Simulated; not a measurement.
# LaBi2ClO4: relaxation and properties, part 3 of 3

Aim: for LaBi2ClO4, find the equilibrium cell and see whether it has a gap, which orbitals make up the states near it and how charge is shared.

DFT PBEsol, scalar-relativistic, plane waves, PAW.

**4. Static run: bands, density of states and charges**

The input, input.yaml:

```yaml
crystal:
  lattice:
    - [3.9340992841, 0.0, 0.0]
    - [0.0, 3.9340992841, 0.0]
    - [0.0, 0.0, 9.0054074632]
  atoms:
    - { symbol: La, position: [0.0, 0.0, 0.0] }
    - { symbol: Bi, position: [0.5, 0.5, 0.2865440212] }
    - { symbol: Bi, position: [0.5, 0.5, 0.7134559788] }
    - { symbol: Cl, position: [0.0, 0.0, 0.5] }
    - { symbol: O, position: [0.0, 0.5, 0.1669045254] }
    - { symbol: O, position: [0.0, 0.5, 0.8330954746] }
    - { symbol: O, position: [0.5, 0.0, 0.1669045254] }
    - { symbol: O, position: [0.5, 0.0, 0.8330954746] }
basis:
  ecutwfc: 420
kpoints:
  mp_grid: { grid: [8, 8, 4] }
  band_path:
    path:
      - [[0.0, 0.0, 0.0], [0.0, 0.5, 0.0], [0.5, 0.5, 0.0], [0.0, 0.0, 0.0], [0.0, 0.0, 0.5], [0.0, 0.5, 0.5], [0.5, 0.5, 0.5], [0.0, 0.0, 0.5]]
      - [[0.0, 0.5, 0.0], [0.0, 0.5, 0.5]]
      - [[0.5, 0.5, 0.0], [0.5, 0.5, 0.5]]
    npoints: 14
hamiltonian:
  xc: pbesol
scf:
  occupations: { method: gaussian, width: 0.02 }
  n_extra_bands: 20
output:
  forces: true
  stress: true
  eigenvalues: true
  populations: true
  dos: { projected: true, de: 0.02, nscf_kmesh: { grid: [12, 12, 6] } }
  bader: true
  write_density: true
  write_potential: true
  elf: true
  volumetric_format: npy
```

Started as:

```bash
$ dft run input.yaml --threads 2 --pin off --max-ram 5120MiB --backend cpu --events-out ev --progress --plain --runs-dir out
```

What it wrote:

```text
Warning: RAYON_NUM_THREADS=2 ignored (pool sized by the plan → 2); use --threads N
La: projections on atomic orbitals take those of the free atom [Kr 4d10] 4f0 5s2 5p6 5d1 6s2, of charge +0.00 (hamiltonian.pseudopotentials.projection_atoms); the dataset's partial waves leave at most 1.9e-5 of an orbital's norm unspanned inside its sphere
scf.n_extra_bands = 20 over 36 filled bands (N_el = 72.0): the run solves 56 bands
Engine: dft, x86_64-unknown-linux-gnu
Pseudopotentials: kind: paw
Pseudopotential: La, paw, valence charge 11, recommended cutoff 420 eV (normal), La.paw
Pseudopotential: Bi, paw, valence charge 15, recommended cutoff 420 eV (normal), Bi.paw
Pseudopotential: Cl, paw, valence charge 7, recommended cutoff 420 eV (normal), Cl.paw
Pseudopotential: O, paw, valence charge 6, recommended cutoff 420 eV (normal), O.paw
Functional definition: PBEsol
  exchange = pbesol_x
  correlation = pbesol_c
Crystal: 8 atoms, lattice volume = 139.378 Å³
Basis set: ecut = 420 eV, 2743 PW (Γ), exchange–correlation on 54×54×128 points (8 copies of the dense FFT grid, shifted against one another)
Bands: 56, of which v1, the nominal top of the filled ones, is band 36 counted from 1 (35 counted from 0)
Symmetry: 16 space group operations
Space group: P4/mmm (ITA 123), of the structure as read, at distance tolerance 5.2e-5 Å
k-points: 45 of 256
Non-local potential: La, projectors of the file, l = 0: 3, l = 1: 2, l = 2: 2, l = 3: 3
Non-local potential: Bi, projectors of the file, l = 0: 2, l = 1: 2, l = 2: 2, l = 3: 2
Non-local potential: Cl, projectors of the file, l = 0: 2, l = 1: 2, l = 2: 2
Non-local potential: O, projectors of the file, l = 0: 2, l = 1: 2, l = 2: 1
PAW form: soft (Blöchl's): semilocal exchange-correlation on the pseudo side does not see the compensation charge
PAW frozen core: La, regenerated for the run's functional, and the local potential with it (the file was generated under x = pbe(κ = 0.804, μ = 0.2195149727645171), c = pbe(β = 0.06672455060314922))
PAW frozen core: Bi, regenerated for the run's functional, and the local potential with it (the file was generated under x = pbe(κ = 0.804, μ = 0.2195149727645171), c = pbe(β = 0.06672455060314922))
PAW frozen core: Cl, regenerated for the run's functional, and the local potential with it (the file was generated under x = pbe(κ = 0.804, μ = 0.2195149727645171), c = pbe(β = 0.06672455060314922))
PAW frozen core: O, regenerated for the run's functional, and the local potential with it (the file was generated under x = pbe(κ = 0.804, μ = 0.2195149727645171), c = pbe(β = 0.06672455060314922))
PAW one-centre angular grid: La, 590 points (default); XC on 64 Gauss nodes
PAW one-centre angular grid: Bi, 590 points (default); XC on 64 Gauss nodes
PAW one-centre angular grid: Cl, 110 points (default); XC on 64 Gauss nodes
PAW one-centre angular grid: O, 110 points (default); XC on 64 Gauss nodes
Initial density: superposition of atomic densities (neutral atoms: chi_scale 0, normalization atom), corrected by the library's trained network
Initial wavefunctions: pseudopotential atomic-orbital guess
Functional: x = pbesol(κ = 0.804, μ = 0.12345679012345678), c = pbesol(β = 0.046)
SCF iter   1: F=—  HF=-33955.601901 eV  |F-HF|=—  |Δ(HF+E_count)|=         —  Δρ=1.36e-2  dr2=2.34e-1  ethr=1.77e-3  ⟨swp⟩=6.0  Hψ=10961  notcnv=0  defer=41
preconditioner: auto → Resta (q_TF=auto, 2.444 Å⁻¹)  ε∞=3.3  [insulator: Δε(μ)=1.026 eV  Ē_g=17.373 eV  σ=0.020 eV  W_gap=1.00  n_scr=38 (ndim 8)  ℏωp=26.3 eV  f_vac=0.015  D(μ)=0.00/eV (n_scr^D=0)  ε∞_Penn≈3.3]
SCF iter   2: F=—  HF=-33955.555399 eV  |F-HF|=—  |Δ(HF+E_count)|=   4.65e-2  Δρ=5.24e-3  dr2=3.93e-2  ethr=3.26e-4  ⟨swp⟩=2.0  Hψ=4030  notcnv=0  defer=673
SCF iter   3: F=—  HF=-33955.548018 eV  |F-HF|=—  |Δ(HF+E_count)|=   7.38e-3  Δρ=1.13e-3  dr2=1.82e-3  ethr=5.46e-5  ⟨swp⟩=2.0  Hψ=2748  notcnv=0  defer=674
SCF iter   4: F=—  HF=-33955.547955 eV  |F-HF|=—  |Δ(HF+E_count)|=   6.33e-5  Δρ=3.98e-4  dr2=1.87e-4  ethr=2.53e-6  ⟨swp⟩=2.0  Hψ=3679  notcnv=0  defer=674
SCF iter   5: F=—  HF=-33955.548018 eV  |F-HF|=—  |Δ(HF+E_count)|=   6.32e-5  Δρ=6.07e-5  dr2=6.87e-6  ethr=2.60e-7  ⟨swp⟩=2.6  Hψ=3026  notcnv=0  defer=674
SCF iter   6: F=—  HF=-33955.548134 eV  |F-HF|=—  |Δ(HF+E_count)|=   1.16e-4  Δρ=1.90e-5  dr2=5.71e-7  ethr=9.54e-9  ⟨swp⟩=2.2  Hψ=3515  notcnv=0  defer=674
SCF iter   7: F=-33955.548135 eV  HF=-33955.548134 eV  |F-HF|=3.51e-8  |Δ(HF+E_count)|=   8.69e-7  Δρ=4.37e-6  dr2=4.28e-8  ethr=1.39e-10  ⟨swp⟩=15.6  Hψ=21181  notcnv=0
SCF 1 converged in 7 iterations: F = -33955.548135 eV  dr2 = 4.28e-8
NSCF: frozen V_eff on 129 k-points
NSCF: frozen V_eff on 112 k-points
SCF converged after 7 iterations
Free energy (F): -33955.548135 eV
Harris-Foulkes:  -33955.548134 eV  (|F-HF|=3.51e-8)
Internal energy: -33955.548135 eV  (E = F + TS)
E sigma→0 (E₀):  -33955.548135 eV
Fermi energy:    9.157946 eV
--- Per-component energies (eV) ---
  E_band       = -203.684641
  E_kinetic    = 1656.521945
  E_local      = -5214.246404  (includes V_loc(G=0)·N_el)
  E_nonlocal   = 1453.768035
  E_hartree    = 1808.820381
  E_xc         = -838.326108
  E_vxc        = -933.347317  (∫ρ·V_xc dr)
  E_paw        = -27601.388848  (= ΣΔE_a)
  E_vpaw       = -784.033106  (= ΣTr[D̂ρ^β])
  E_aug_tail   = 0.008865  (compensation charges beyond the density's cutoff)
  E_ewald      = -5221.274597
  E_core_change = 0.568598  (= ΣΔE_core)
  E_smearing   = -0.000000  (= −TS)
  E_closure    = -0.000000  (closes the sum)
  Σ components = -33955.548135   (vs F -33955.548135, Δ=0.00e0)
--- Forces (eV/Å), atoms counted from 1 ---
  atom   1  La     0.00000000     0.00000000     0.00000000
  atom   2  Bi     0.00000000     0.00000000     0.00181850
  atom   3  Bi     0.00000000     0.00000000    -0.00181850
  atom   4  Cl     0.00000000     0.00000000     0.00000000
  atom   5  O      0.00000000     0.00000000    -0.00086551
  atom   6  O      0.00000000     0.00000000     0.00086551
  atom   7  O      0.00000000     0.00000000    -0.00086551
  atom   8  O      0.00000000     0.00000000     0.00086551
  max |Σ_I F_I| component: 0.00e0 eV/Å
--- Stress (GPa, compression-positive) ---
        0.001015       0.000000       0.000000
        0.000000       0.001015       0.000000
        0.000000       0.000000       0.004781
  P = ⅓ Tr σ = 0.0023 GPa (0.023 kbar)
--- Band table (eV; the first three rows and the last of 45) ---
  k-point 0: bands = ["-20.7606", "-13.2536", "-13.2506", "-13.1292", "-13.1037", "-13.1022", "-13.1022", "-13.0944", "-13.0944", "-12.9917", "-12.9911", "-9.4680", "-8.8293", "-6.9766", "-6.7792", "-5.0480", "-4.5187", "-4.5187", "-3.5984", "0.5914", "0.9043", "4.4855", "4.4855", "4.9741", "4.9741", "6.1831", "6.5208", "7.0088", "7.1667", "7.1667", "7.5327", "7.5327", "7.5718", "8.1792", "8.1792", "8.2212", "9.7388", "12.4694", "14.1429", "14.1429", "14.1582", "14.2677", "14.3886", "14.3886", "14.5135", "14.5585", "14.5585", "14.7733", "15.1894", "15.1894", "15.5350", "15.7317", "16.3893", "17.5956", "17.6295", "19.2573"]
  k-point 1: bands = ["-20.7606", "-13.2532", "-13.2509", "-13.1291", "-13.1038", "-13.1018", "-13.1018", "-13.0947", "-13.0947", "-12.9917", "-12.9911", "-9.4740", "-8.8200", "-6.9766", "-6.7792", "-5.0667", "-4.5187", "-4.5187", "-3.5771", "0.5680", "0.9178", "4.4507", "4.4507", "5.0255", "5.0255", "6.1856", "6.5815", "6.9971", "7.1423", "7.1423", "7.5402", "7.5402", "7.5668", "8.1006", "8.1717", "8.1717", "9.9151", "12.2101", "14.1070", "14.1070", "14.1582", "14.3500", "14.4806", "14.4806", "14.5123", "14.6100", "14.6100", "14.7614", "15.0963", "15.0963", "15.5350", "15.8738", "16.6639", "17.3543", "17.5185", "19.2288"]
  k-point 2: bands = ["-20.7606", "-13.2527", "-13.2514", "-13.1290", "-13.1039", "-13.1015", "-13.1015", "-13.0951", "-13.0951", "-12.9917", "-12.9911", "-9.4799", "-8.8108", "-6.9766", "-6.7792", "-5.0849", "-4.5186", "-4.5186", "-3.5562", "0.5461", "0.9298", "4.4210", "4.4210", "5.0721", "5.0721", "6.1880", "6.6482", "6.9866", "7.1179", "7.1179", "7.5469", "7.5469", "7.5610", "7.9822", "8.1645", "8.1645", "10.1074", "11.9451", "14.0853", "14.0853", "14.1582", "14.4227", "14.5110", "14.5117", "14.5117", "14.7509", "14.8305", "14.8305", "14.8807", "14.8807", "15.5350", "16.0625", "17.0022", "17.0768", "17.3565", "19.2008"]
  k-point 44: bands = ["-20.6142", "-13.2048", "-13.2048", "-13.2036", "-13.2036", "-13.0867", "-13.0609", "-13.0263", "-13.0223", "-13.0171", "-13.0167", "-8.4476", "-8.4476", "-7.6395", "-7.6395", "-4.7434", "-4.6639", "-3.7104", "-3.7104", "-1.6172", "-1.5646", "5.1773", "5.1773", "5.3706", "5.7463", "6.1722", "6.3341", "6.3341", "6.9387", "6.9387", "7.1113", "7.1420", "7.9121", "7.9950", "8.1740", "8.3809", "12.8352", "12.8352", "13.2214", "13.5525", "13.7992", "13.7992", "14.1556", "14.1556", "14.1644", "14.3255", "14.3255", "14.6496", "14.8364", "16.0930", "16.3808", "17.4612", "17.8327", "17.8327", "18.6888", "20.3235"]
--- Löwdin populations: 8 sites ---
  site symbol       q [e]
     0     La     10.1755
     1     Bi     13.6435
     2     Bi     13.6435
     3     Cl      7.5030
     4      O      6.6886
     5      O      6.6886
     6      O      6.6886
     7      O      6.6886
  spilling = 0.003889 (of n_electrons = 72.000000)
--- Bader charges: 8 sites ---
  site symbol  charge [e]  shift [e]
     0     La      2.0996     0.0001
     1     Bi      1.7787     0.0007
     2     Bi      1.7787     0.0007
     3     Cl     -0.7352     0.0000
     4      O     -1.2304     0.0004
     5      O     -1.2304     0.0004
     6      O     -1.2304     0.0004
     7      O     -1.2304     0.0004
  estimated error of the sums over rays = 2.6e-4 e
```

Run time: 54 s. Hardware: 2 threads of Intel Xeon Platinum 8375C at 2.90GHz (Ice Lake), shared host; peak memory 0.88 GiB.

By site:

| atom | Löwdin electrons | Bader charge (e) | Bader volume (Å³) |
| --- | --- | --- | --- |
| La1 | 10.18 | +2.10 | 17.4 |
| Bi2 | 13.64 | +1.78 | 20.3 |
| Bi3 | 13.64 | +1.78 | 20.3 |
| Cl4 | 7.50 | -0.74 | 28.2 |
| O5 | 6.69 | -1.23 | 13.3 |
| O6 | 6.69 | -1.23 | 13.3 |
| O7 | 6.69 | -1.23 | 13.3 |
| O8 | 6.69 | -1.23 | 13.3 |

The Löwdin counts miss 0.28 of the 72 electrons, which the atomic orbitals do not span, so they are no charges.

From bands.tsv, the levels nearest the gap at the path's corners, in eV from the valence-band top:

```
point  band 33  band 34  band 35  band 36  band 37  band 38  band 39  band 40
    Γ    -1.01    -0.40    -0.40    -0.36     1.16     3.89     5.57     5.57
    X    -0.77    -0.54    -0.22    -0.20     3.32     4.47     5.13     5.35
    M    -0.67    -0.58    -0.40    -0.20     3.83     4.18     4.18     5.26
    Γ    -1.01    -0.40    -0.40    -0.36     1.16     3.89     5.57     5.57
    Z    -1.02    -0.59    -0.41    -0.41     1.53     3.37     5.51     5.51
    R    -0.83    -0.55    -0.40     0.00     3.88     4.79     4.87     4.93
    A    -0.67    -0.58    -0.40    -0.20     4.26     4.26     4.64     4.98
    Z    -1.02    -0.59    -0.41    -0.41     1.53     3.37     5.51     5.51
    X    -0.77    -0.54    -0.22    -0.20     3.32     4.47     5.13     5.35
    R    -0.83    -0.55    -0.40     0.00     3.88     4.79     4.87     4.93
    M    -0.67    -0.58    -0.40    -0.20     3.83     4.18     4.18     5.26
    A    -0.67    -0.58    -0.40    -0.20     4.26     4.26     4.64     4.98
```

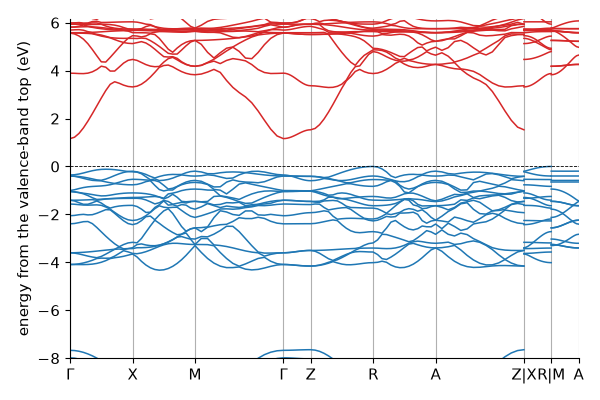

Bands along the path; filled bands blue, empty bands red. Deeper bands lie below the window drawn.

States per cell in windows of 1 eV, from dos.tsv and pdos.tsv (zero at the valence-band top):

```csv
from,to,total,La 5d,La 4f,Bi 6p,Cl 3p,O 2p
-8,-7,0.22,0.00,0.00,0.01,0.01,0.02
-7,-6,0.00,0.00,0.00,0.00,0.00,0.00
-6,-5,0.00,0.00,0.00,0.00,0.00,0.00
-5,-4,1.98,0.11,0.01,0.57,0.24,0.98
-4,-3,5.35,0.28,0.03,1.20,0.55,3.07
-3,-2,4.15,0.21,0.02,0.49,0.57,2.60
-2,-1,10.73,0.38,0.06,0.33,3.63,5.78
-1,0,7.79,0.14,0.17,0.26,0.51,6.13
0,1,0.00,0.00,0.00,0.00,0.00,0.00
1,2,0.11,0.00,0.00,0.07,0.00,0.01
2,3,0.33,0.01,0.00,0.20,0.02,0.04
3,4,1.72,0.14,0.03,1.05,0.04,0.19
4,5,4.30,0.53,0.30,2.19,0.10,0.58
5,6,14.92,0.73,10.56,2.30,0.14,0.65
6,7,7.13,1.43,2.61,1.66,0.09,1.02
```

A further 42 or so states lie below the table's range.

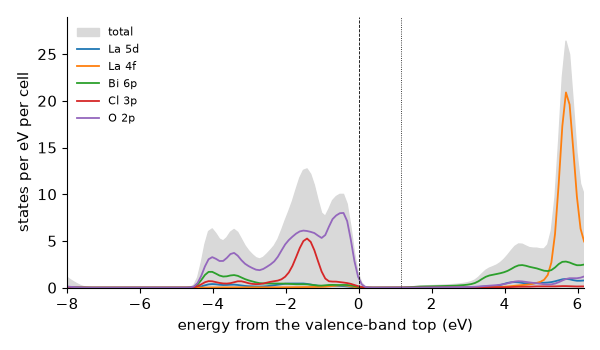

Total and projected density of states, smoothed over about 0.40 eV. The dotted line marks the lowest empty level found on the path.

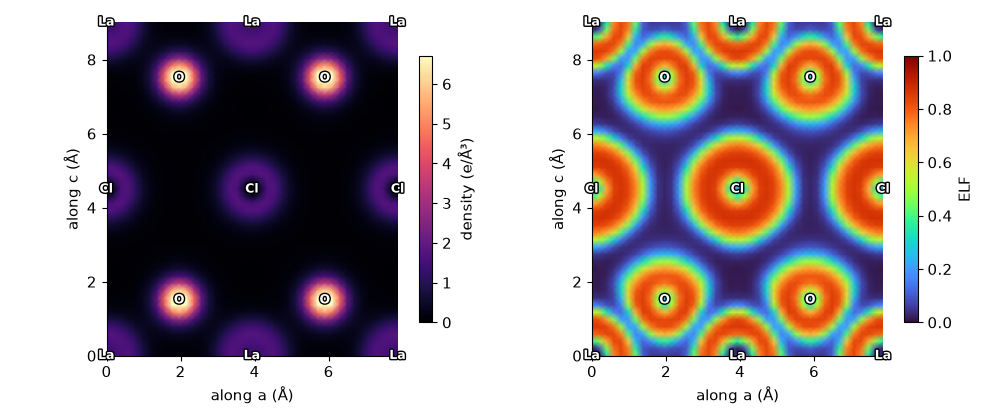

Density (left) and ELF (right) in a lattice plane of the grid's cell (edges 3.93 and 9.01 Å, at 0.000 of the third edge), which holds La and Cl and O. Only atoms in the plane are labelled; the density scale stops at 6.71 e/Å³. Both are smooth fields of the valence electrons: close to the nuclei they are not physical.

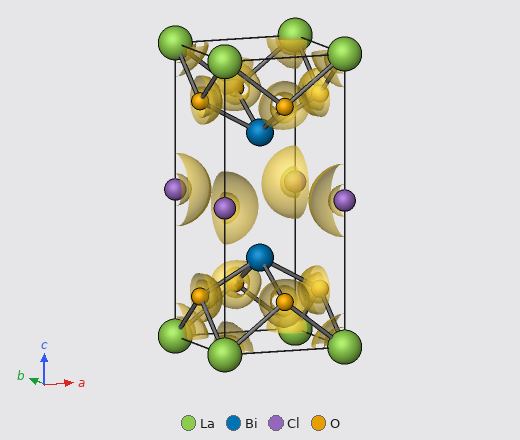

Surface of ELF = 0.79, drawn in one cell.

Outside the cores ELF peaks at 0.87 in the shell around Cl, 0.8 Å from Cl; 0.85 in the shell around O, 0.6 Å from O; 0.54 beside Bi, off the lines to its neighbours, 1.3 Å from Bi.

**5. What came out**

This closing draws on all 3 parts. Changes of volume or cell count from the first structure of part 1.

| quantity | value |
| --- | --- |
| relaxed cell | a = 3.934 Å, b = 3.934 Å, c = 9.005 Å, α = 90.00°, β = 90.00°, γ = 90.00° |
| space group (0.01 Å) | P4/mmm (No. 123) |
| volume | 17.42 Å³/atom |
| gap | 1.16 eV, indirect on the path |
| Bader charges | La +2.10, Bi +1.78, Cl -0.74, O -1.23 e |

Relaxation lowered the volume by 6.1 %. The shape changed too: the edges of the input's cell moved by -1.4, -1.4, -3.5 %. Measured lattice constant a of LaBi2ClO4: 3.9863 Å (300 K; ceramic; “Ultra-fast Oxygen Conduction in Sill\'en Oxychlorides”, 2024, arxiv:2406.07723). This calculation gives 3.934 Å (-1.3 %). Measured lattice constant c of LaBi2ClO4: 9.1063 Å (300 K; ceramic; “Ultra-fast Oxygen Conduction in Sill\'en Oxychlorides”, 2024, arxiv:2406.07723). This calculation gives 9.005 Å (-1.1 %). That is the cell relaxed with PBEsol, without thermal expansion or zero-point motion. It has a gap of 1.16 eV, with the valence top at R and the conduction bottom at Γ on the path. Of the projected weight, the top eV of the valence band is O 2p (80 %), and the lowest eV of the conduction band Bi 6p (71 %). Bader charges of up to 2.1 e point to polar bonding. Spin-orbit coupling is left out, which matters for the bands of Bi, La.

The gaps are Kohn-Sham values of a semilocal functional, not quasiparticle or optical gaps. Such gaps usually fall short of the measured ones; spin-orbit coupling, left out here, narrows gaps with Bi, so the two errors partly cancel.
